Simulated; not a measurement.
# Lattice dynamics of BN (Fmm2), part 2 of 3

Wanted: phonon frequencies of BN (Fmm2) and what follows from them.

DFT LDA, scalar-relativistic, plane waves, PAW; PAW set soft_1.

So far. Step 3 (Tight relaxation): The largest force component left is 0.57 meV/Å and the pressure is -0.002 GPa, within the tolerances set. The cell now holds 8.78 Å³/atom. The relaxed cell has a, b, c = 2.490, 6.556, 4.306 Å (conventional setting).

## 4. Zone-centre response

The zone centre comes first: it holds the modes that light can see, as far as symmetry allows. The response to a homogeneous field gives the Born charges and the dielectric tensor.

input.yaml

```yaml
crystal:
  lattice:
    - [0.0, 3.2780964121, 2.1527942673]
    - [1.2448199716, 0.0, 2.1527942673]
    - [1.2448199716, 3.2780964121, 0.0]
  atoms:
    - { symbol: B, position: [0.0001266222, 0.0001266222, 0.9998733778] }
    - { symbol: "N", position: [0.6665733678, 0.6665733678, 0.3334266322] }
kpoints:
  mp_grid: { grid: [12, 12, 12] }
hamiltonian:
  xc: lda
  pseudopotentials: { kind: paw, paw: { folder: soft_1 }, xc_functional: pbe }
scf:
  occupations: { method: fixed }
output:
  eigenvalues: true
phonons:
  method: dfpt
  dielectric: true
  rigid_motions: translations
```

On the command line:

```
$ dft run input.yaml --threads 4 --pin off --max-ram 10240MiB --backend cpu --events-out ev --progress --plain --runs-dir out
```

Numbers of over 12 decimals in the logs are rounded to 6 here.

Log:

```text
[...]
Crystal: 2 atoms, lattice volume = 17.570 Å³
Basis set: ecut = 420 eV, 333 PW (Γ), exchange–correlation on 60×60×60 points (8 copies of the dense FFT grid, shifted against one another)
Bands: 8, of which v1, the nominal top of the filled ones, is band 4 counted from 1 (3 counted from 0)
Symmetry: 4 space group operations
k-points: 868 of 1728 (irreducible under 1 space group operation, time reversal used)
[...]
SCF iter   1: F=—  HF=-527.804497 eV  |F-HF|=—  |Δ(HF+E_count)|=         —  Δρ=1.49e-1  dr2=3.79e0  ethr=3.10e-3  ⟨swp⟩=4.0  Hψ=41791  notcnv=0  defer=897
[...]
SCF iter   8: F=-526.348384 eV  HF=-526.348384 eV  |F-HF|=2.27e-12  |Δ(HF+E_count)|=  5.00e-10  Δρ=3.39e-7  dr2=8.42e-12  ethr=1.25e-12  ⟨swp⟩=7.5  Hψ=41055  notcnv=0
SCF 1 converged in 8 iterations: F = -526.348384 eV  dr2 = 8.42e-12
[...]
NSCF: frozen V_eff on 2 k-points
DFPT response loops at Γ: preconditioner auto → none (the input reference at scf.mixing.eps_inf says where Resta's filter doesn't serve); β = 0.50; Broyden in place of MSR1
SCF converged after 8 iterations
Free energy (F): -526.348384 eV
[...]
Internal energy: -526.348384 eV  (E = F + TS)
E sigma→0 (E₀):  -526.348384 eV
Fermi energy:    4.853985 eV
[...]
--- Band table (eV; the first three rows and the last of 868) ---
[...]
--- Phonons (Γ-DFPT): 6 representative perturbations + reference, on 868 of 1728 k-points (Σ response iterations 18) ---
  k mesh reduced under 1 symmetry operation, with k and −k counted as one. Each operation leaves every solved perturbation unchanged. A smaller set is not considered because the run solves the response to a homogeneous field
  ASR residual: 9.385e-5 → 0.000e0 eV/Å²; symmetrization residual: 5.696e-7 eV/Å²
  ASR residual per site (eV/Å²): 8.37e-5 9.39e-5
  Γ frequencies (cm⁻¹): 0.00 0.00 0.00 763.56 1387.84 1388.53
  ε∞ (high-frequency dielectric tensor):
        4.882347     0.000000     0.000000
        0.000000     2.732881     0.000000
        0.000000     0.000000     4.913262
  ε⁰ (static dielectric tensor: ions relaxed, cell fixed):
        6.613809     0.000000     0.000000
        0.000000     3.141802     0.000000
        0.000000     0.000000     6.639111
  ε⁰ − ε∞ (ionic part):
        1.731462     0.000000     0.000000
        0.000000     0.408921     0.000000
        0.000000     0.000000     1.725848
  softest optical mode at Γ: 763.56 cm⁻¹; the repairs (sum rule, projections) moved no ω² at Γ by more than (1.48 cm⁻¹)²
  Born effective charges Z* (e; rows j = field, columns β = displacement):
    site 0:
         2.69676    0.00000    0.00000
         0.00000    0.72068    0.00000
         0.00000    0.00000    2.69104
    site 1:
        -2.69676   -0.00000   -0.00000
        -0.00000   -0.72068   -0.00000
        -0.00000   -0.00000   -2.69104
  Z* charge neutrality: 6.351e-6 e pre-enforcement
  k-mesh period / interband length: 29.8 Å / 1.49 Å = 20.07 at k = (0.0000, -0.5000, -0.5000), direct gap 5.155 eV — 14 or more, which is no proof of convergence
  optical modes at Γ without the LO–TO term, one row a degenerate level:
      ω (cm⁻¹)  modes    IR ((D/Å)²/amu)
        763.56      1             1.9639
       1387.84      1            27.3829
       1388.53      1            27.4995
  optical modes at Γ + LO–TO along q̂ = [1.0000, 0.0000, 0.0000]:
      ω (cm⁻¹)  modes    IR ((D/Å)²/amu)
        763.56      1             1.9639
       1387.84      1            27.3829
       1616.09      1            27.4995
  optical modes at Γ + LO–TO along q̂ = [0.0000, 1.0000, 0.0000]:
      ω (cm⁻¹)  modes    IR ((D/Å)²/amu)
        818.69      1             1.9639
       1387.84      1            27.3829
       1388.53      1            27.4995
  optical modes at Γ + LO–TO along q̂ = [0.0000, 0.0000, 1.0000]:
      ω (cm⁻¹)  modes    IR ((D/Å)²/amu)
        763.56      1             1.9639
       1388.53      1            27.4995
       1613.27      1            27.3829
```

The job ended after 33 s (4 threads of Arm Neoverse V1, shared host; peak memory 0.66 GiB).

The column dr2 measures how far the density is from self-consistency, as an energy; F and HF (Harris–Foulkes) agree once it is small.

This step gave:

```yaml
sum_rule_residual_before_enforcement: 9.39e-5 eV/Å²
miss_of_the_charge_sum_rule: 6.35e-6 e
point_group: mm2
highest_optical_mode_at_the_zone_centre_no_lo_to_term: 1389 cm⁻¹
lowest_optical_zone_centre_mode: 763.6 cm⁻¹
mean_high_frequency_dielectric_constant: 4.176
largest_born_charge_third_of_the_trace: 2.036 e
mean_static_dielectric_constant: 5.465
top_of_the_zone_centre_spectrum_with_the_field: 1616 cm⁻¹
```

Without the LO-TO term. Patterns of degenerate modes are one choice out of their space. The modes at Γ (shares of kinetic energy by element, %):

```
mode  frequency (cm⁻¹)  symmetry  B %  N %
   1               0.0  acoustic   44   56
   2               0.0  acoustic   44   56
   3               0.0  acoustic   44   56
   4             763.6        B2   56   44
   5            1387.8        A1   56   44
   6            1388.5        B1   56   44
```

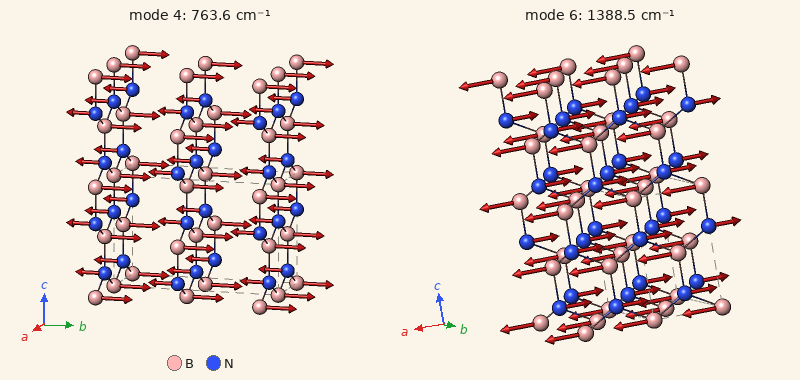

Displacement patterns of modes 4 and 6 at Γ; arrows are exaggerated. 2×1×2 conventional cells are drawn. Some periodic images of atoms are drawn too.

Optical modes at the zone centre, without and with the macroscopic field of the longitudinal modes; each column is sorted by frequency, so a row need not hold one and the same mode. Modes with and without the field, by row:

```
rank among optical modes  no field (cm⁻¹)  q along (1, 0, 0) (cm⁻¹)  q along (0, 1, 0) (cm⁻¹)  q along (0, 0, 1) (cm⁻¹)
                       1            763.6                     763.6                     818.7                     763.6
                       2             1388                      1388                      1388                      1388
                       3             1388                      1616                      1388                      1613
```

Born charge (rows field, columns displacement) (e), principal values of the symmetric part by kind of site:

```
atom  atoms with these values    low  middle   high   mean
  B1                        1   0.72    2.69   2.70   2.04
  N2                        1  -2.70   -2.69  -0.72  -2.04
```

In full for N2:

```
-2.70  0.00  0.00
 0.00 -0.72  0.00
 0.00  0.00 -2.69
```

High-frequency dielectric tensor:

```
4.88 0.00 0.00
0.00 2.73 0.00
0.00 0.00 4.91
```

Static dielectric tensor (ions relaxed, fixed cell):

```
6.61 0.00 0.00
0.00 3.14 0.00
0.00 0.00 6.64
```

Transverse modes. Infrared lines, with heights relative to the strongest:

```
position (cm⁻¹)  lines merged  relative intensity
            764             1                 3.6
           1388             2                 100
```

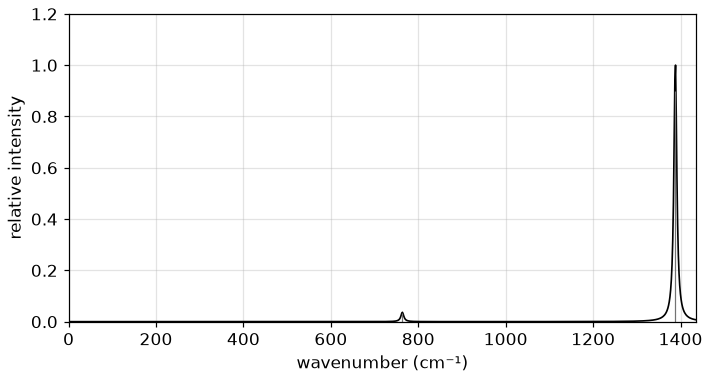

The infrared spectrum, broadened with Lorentzians of width 8 cm⁻¹; bars mark the lines.

Before it was imposed, the acoustic sum rule was missed by 9.4e-5 eV/Å² and the charge sum rule by 6.4e-6 e. Small misses are needed for a sound result but don't prove that mesh and cutoff are converged. The lowest optical mode is real, 764 cm⁻¹.

## 5. The dispersion

Stability and thermal properties need the whole zone. Linear response on a 4×4×4 q mesh gives force constants as far as a supercell of that size would, and the tensors from the zone-centre run are typed in so that the long-range dipole term is interpolated apart.

input.yaml, the sections that differ from step 4:

```yaml
phonons:
  method: dfpt
  qmesh: [4, 4, 4]
  temperatures: { t_max: 1000, t_step: 50 }
  qpath:
    path:
      - [[0.0, 0.0, 0.0], [0.5, 0.0, 0.5], [1.0, 0.5, 0.5], [0.5, 0.5, 0.0], [0.0, 0.0, 0.0], [0.0, 0.36963916, 0.36963916]]
      - [[1.0, 0.63036084, 0.63036084], [1.0, 0.5, 0.5]]
      - [[0.5, 0.0, 0.5], [0.5, 0.29753843, 0.79753843]]
      - [[0.5, 0.70246157, 0.20246157], [0.5, 0.5, 0.0]]
    npoints: 10
  non_analytic_term:
    high_frequency_dielectric_tensor: [[4.8823, 0.0, 0.0], [0.0, 2.7329, 0.0], [0.0, 0.0, 4.9133]]
    born_effective_charges:
      - { species: B, tensor: [[2.6968, 0.0, 0.0], [0.0, 0.7207, 0.0], [0.0, 0.0, 2.691]] }
      - { species: "N", tensor: [[-2.6968, 0.0, 0.0], [0.0, -0.7207, 0.0], [0.0, 0.0, -2.691]] }
    source: "zone-centre run at this cell"
# crystal, kpoints, hamiltonian, scf, output: as in step 4
```

Log:

```text
Warning: phonons: the dynamical matrix that this run interpolates holds no multipole term above the dipole-dipole one, and a site of this crystal is no centre of inversion, so its interpolated transverse optical and acoustic branches and sound speeds can stay off near Gamma, and the density of states and the thermodynamics with them. What a run solves at a wave vector of phonons.qpoints, Gamma apart, where the deck admits one, is free of this, and under fd what a larger phonons.supercell samples
[...]
Crystal: 2 atoms, lattice volume = 17.570 Å³
Basis set: ecut = 420 eV, 333 PW (Γ), exchange–correlation on 60×60×60 points (8 copies of the dense FFT grid, shifted against one another)
Bands: 8, of which v1, the nominal top of the filled ones, is band 4 counted from 1 (3 counted from 0)
Symmetry: 4 space group operations
k-points: 280 of 1728 (time reversal used)
[...]
SCF iter   1: F=—  HF=-527.804496 eV  |F-HF|=—  |Δ(HF+E_count)|=         —  Δρ=1.49e-1  dr2=3.79e0  ethr=3.10e-3  ⟨swp⟩=4.0  Hψ=13483  notcnv=0  defer=291
[...]
SCF iter   8: F=-526.348384 eV  HF=-526.348384 eV  |F-HF|=2.50e-12  |Δ(HF+E_count)|=  4.76e-10  Δρ=3.38e-7  dr2=8.43e-12  ethr=1.00e-12  ⟨swp⟩=6.0  Hψ=14465  notcnv=0
SCF 1 converged in 8 iterations: F = -526.348384 eV  dr2 = 8.43e-12
[...]
DFPT response loops at q = (0, 0, 0) (fractional): preconditioner auto → none (the input reference at scf.mixing.eps_inf says where Resta's filter doesn't serve); β = 0.50; Broyden in place of MSR1
[...]
WARN: phonons: 32 modes above zero would be rigid motions if what is in doubt were free, and are counted in the zero-point energy, free energy, entropy and heat capacity. With what each adds to F at 1000 K, by the weight of its row in the mesh: 6.80 cm⁻¹ (-0.000 eV; rigid weight 1.000, of which rotation 0.000), 11.06 cm⁻¹ (-0.000 eV; rigid weight 1.000, of which rotation 0.000), 13.52 cm⁻¹ (-0.000 eV; rigid weight 1.000, of which rotation 0.000), 20.10 cm⁻¹ (-0.000 eV; rigid weight 1.000, of which rotation 0.000), 21.77 cm⁻¹ (-0.000 eV; rigid weight 1.000, of which rotation 0.000), 26.45 cm⁻¹ (-0.000 eV; [rest of the remark cut]
SCF converged after 8 iterations
Free energy (F): -526.348384 eV
[...]
Internal energy: -526.348384 eV  (E = F + TS)
E sigma→0 (E₀):  -526.348384 eV
Fermi energy:    4.853985 eV
[...]
--- Band table (eV; the first three rows and the last of 280) ---
[...]
--- Phonons (Γ-DFPT): 6 representative perturbations + reference (Σ response iterations 18) ---
  ASR residual: 9.430e-5 → 0.000e0 eV/Å²; symmetrization residual: 2.439e-7 eV/Å²
  ASR residual per site (eV/Å²): 8.25e-5 9.43e-5
  Γ frequencies (cm⁻¹): 0.00 0.00 0.00 763.56 1387.84 1388.53
--- Phonons (arbitrary-q DFPT): 18 irreducible q on the 4×4×4 mesh ---
  q = [0.0000, 0.0000, 0.0000] (star 1, of the zone-centre solve; hermiticity 1.13e-8, symmetrization 3.50e-15): -0.00 -0.00 0.00 763.56 1387.84 1388.53
  q = [0.0000, 0.0000, 0.2500] (star 8, 6 solved perturbations on 1728 of 1728 k-point pairs: no pair is spared here; hermiticity 6.77e-9, symmetrization 0.00e0): 135.96 405.94 713.17 725.12 1332.81 1528.02
[...]
sum rule: each row above includes the acoustic sum rule's correction from the zone centre's row sums; it moved no ω² by more than (1.44 cm⁻¹)²
  mesh force constants: q→R imaginary residual 0.00e0; ASR residual 9.430e-5 → 0.000e0 eV/Å²; symmetrization residual 4.974e-14 eV/Å²
  interpolated dispersion: 85 rows × 6 modes
  density of states and harmonic sums: on the 32×32×32 q-mesh, interpolated from the force constants of a 4×4×4 supercell (with the dipole–dipole term of supplied tensors)
  largest difference from the sums on the solved wave vectors: F 1.01e-2 eV, S 1.81e-5 and C_V 7.65e-6 eV/K
  zero-point energy: 0.311891 eV/cell   skipped modes (ω ≤ 0): 35, of them read as no rigid motion or as one in doubt: 32 (3.387e-3 modes/cell left out, lowest -40.20 cm⁻¹)   rigid motions above zero, counted: 32   left out of the sums: 5.80e-4 of the cell's modes: C_V's classical limit lies that fraction below 3 k_B per atom; for a crystal, a wire or a layer, F and S can be off by more, and a phonons.interpolated_qmesh denser along its periods is the remedy for the sampling
```

The job ended after 4.4 min (4 threads; peak memory 0.84 GiB).

Numbers from this step:

```
sum-rule residual before enforcement                    : 9.43e-5 eV/Å²
lowest frequency on the path                            : -40.20 cm⁻¹
highest frequency on the path or at a solved wavevector : 1616 cm⁻¹
lowest mode on the q mesh (acoustic modes at Γ apart)   : -40.2 cm⁻¹
```

Frequencies (cm⁻¹) solved at each irreducible wavevector; negative means imaginary. Frequencies by wavevector, by row:

```
q in reciprocal lattice units  star  mode 1  mode 2  mode 3  mode 4  mode 5  mode 6
                        0 0 0     1       0       0       0   763.6    1388    1388
                     0 0 0.25     8     136   405.9   713.2   725.1    1333    1528
                     0 0 -0.5     4   320.9     549   619.8    1167    1286    1317
                  0 0.25 0.25     2   289.1   621.8   743.1   988.2    1296    1345
                  0 0.25 -0.5     8   288.8     640   744.3   989.9    1298    1330
                 0 0.25 -0.25     4   139.7   408.2   713.4   738.6    1335    1505
                  0 -0.5 -0.5     1   340.1   551.1   635.2    1166    1290    1300
                  0.25 0 0.25     2   -27.9    48.4    77.8   815.4    1387    1390
                  0.25 0 -0.5     8   148.8   405.6   715.9   750.6    1332    1488
                 0.25 0 -0.25     4     320     549   619.7    1167    1287    1317
                  0.25 0.25 0     2   106.5   406.4   711.4   719.8    1334    1538
               0.25 0.25 -0.5     4   280.2   631.4   744.4   990.2    1296    1337
              0.25 0.25 -0.25     8   271.1   619.2   744.2   991.2    1297    1343
              0.25 -0.5 -0.25     2   319.6     550   617.3    1168    1290    1314
              0.25 -0.25 -0.5     2   164.6     410   712.1   755.9    1336    1480
                  -0.5 0 -0.5     1   -40.2    67.6   108.7   812.1    1386    1392
              -0.5 0.25 -0.25     2   269.9   640.4   745.7     992    1295    1329
                  -0.5 -0.5 0     1   294.7   548.9   598.8    1169    1289    1330
```

Interpolated from a 4×4×4 q mesh, with the LO-TO term (at Γ the limit along the path; where Γ stands inside the path, tables give the limit on arrival). The phonon branches at the labelled points (cm⁻¹):

```
     point  branch 1  branch 2  branch 3  branch 4  branch 5  branch 6
         Γ         0         0         0       819      1388      1388
         Y       -40        68       109       812      1386      1392
         T       340       551       635      1166      1290      1300
         Z       295       549       599      1169      1289      1330
         Γ         0         0         0       764      1388      1613
        Σ0       335       598       827      1082      1216      1297
jump to U0       335       598       827      1082      1216      1297
         T       340       551       635      1166      1290      1300
 jump to Y       -40        68       109       812      1386      1392
        C0       307       594       840      1063      1234      1294
jump to A0       307       594       840      1063      1234      1294
         Z       295       549       599      1169      1289      1330
```

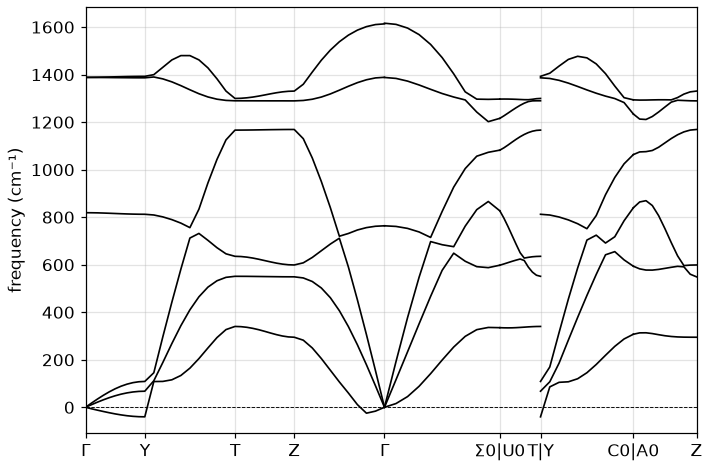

Phonon branches along the path.

The phonon density of states has structure finer than the step of the table below, so its rows give means over 100 cm⁻¹, whole bins alone (the curve runs from -50 to 1610 cm⁻¹). Peaks (cm⁻¹: height): 310.0: 0.00981, 610.0: 0.0098, 1070.0: 0.00405, 1290.0: 0.0219.

Tetrahedra on a 32×32×32 mesh, mean over bins of 20 cm-1. Interpolated from a 4×4×4 q mesh. Phonon density of states against wavenumber; means over each step:

```
wavenumber (cm⁻¹)  phonon density of states (1/cm⁻¹/cell)
                0                                  2.8e-4
              100                                 0.00255
              200                                 0.00340
              300                                 0.00570
              400                                 0.00147
              500                                 0.00271
              600                                 0.00725
              700                                 0.00648
              800                                 0.00370
              900                                 0.00146
             1000                                 0.00197
             1100                                 0.00274
             1200                                  8.5e-4
             1300                                  0.0110
             1400                                 0.00464
             1500                                 0.00331
```

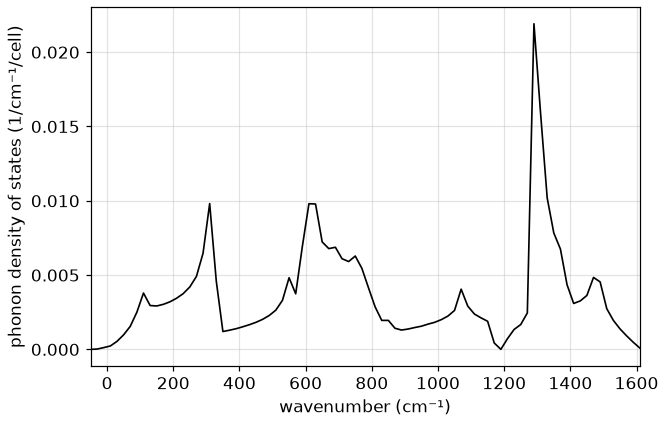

Phonon density of states against wavenumber.

The partial phonon density of states has structure finer than the step of the table below, so its rows give means over 100 cm⁻¹, whole bins alone (the curve runs from -50.1 to 1669 cm⁻¹). Peaks (cm⁻¹: height): B 620.3: 0.00732, 1301.5: 0.0118; N 306.7: 0.00751, 760.8: 0.00269, 1074.4: 0.00273, 1301.5: 0.00829.

Phonopy on the run's constants, 21x21x21 mesh, Gaussian sigma 12.3 cm-1. Interpolated from a 4×4×4 q mesh. Partial phonon density of states against wavenumber; means over each step; values in 1/cm⁻¹/cell:

```
wavenumber (cm⁻¹)        B        N
                0   1.3e-4   1.7e-4
              100  0.00102  0.00152
              200  0.00112  0.00231
              300   9.7e-4  0.00456
              400   7.1e-4   9.3e-4
              500  0.00119  0.00148
              600  0.00500  0.00219
              700  0.00398  0.00256
              800  0.00184  0.00181
              900   5.8e-4   9.2e-4
             1000   6.2e-4  0.00138
             1100   4.4e-4  0.00224
             1200   5.8e-4   3.5e-4
             1300  0.00671  0.00425
             1400  0.00292  0.00179
             1500  0.00194  0.00135
             1600   2.6e-4   1.9e-4
```

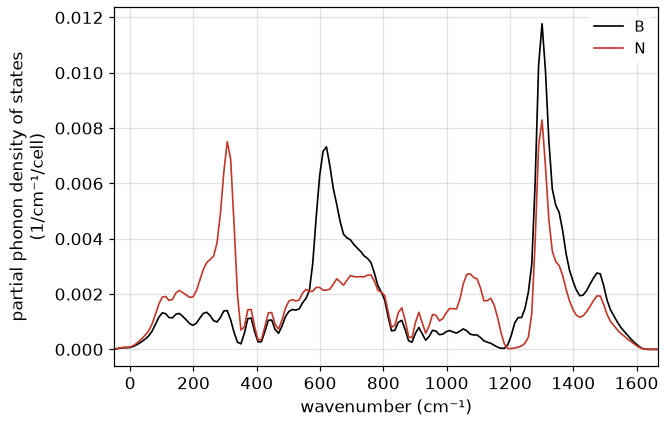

Partial phonon density of states against wavenumber.

Second derivatives of the energy by pair, one row for each kind of neighbour of each atom listed. Each entry sums the pair over the periodic images of the supercell that the q mesh stands for, and in a polar crystal it holds the long-range dipole part too. Force constants by pair, by row:

```
atom  neighbour  distance (Å)  third of the trace (eV/Å²)  along the pair's line (eV/Å²)
  B1     itself             0                       39.64                              –
  B1          N         1.436                      -12.03                         -23.08
  B1          N         1.436                      -12.01                         -23.12
  B1          B         2.487                     -0.6055                          -4.66
  B1          B          2.49                     -0.6153                         -4.652
  B1          N         2.869                      -0.312                          1.234
  B1          N         2.874                     -0.3007                          1.244
  B1          N         3.356                     -0.0471                          0.292
  B1          B         3.506                      0.1051                        -0.3545
  N2     itself             0                       40.66                              –
  N2          B         1.436                      -12.03                         -23.08
  N2          B         1.436                      -12.01                         -23.12
  N2          N         2.487                     -0.7287                          -5.02
  N2          N          2.49                     -0.7076                           -4.9
  N2          B         2.869                      -0.312                          1.234
  N2          B         2.874                     -0.3007                          1.244
  N2          B         3.356                     -0.0471                          0.292
  N2          N         3.506                     -0.0246                        -0.3116
```

Symmetry leaves 18 wavevectors to solve. The lowest mode among them, the acoustic zeros apart, lies at q = (-0.5, 0, -0.5) and is imaginary, 40.2i cm⁻¹, so the energy falls along it.

[end of part 2 of 3]

[Logs are printed without paths, hosts, clocks, repeated set-up lines and the standing remarks that a program may print on its own settings, such as how far it seeks lower states.]

[Hosts, paths, dates, database ids (printed as entryN), source tags and the programs' standing remarks are cut or masked in the printed files.]
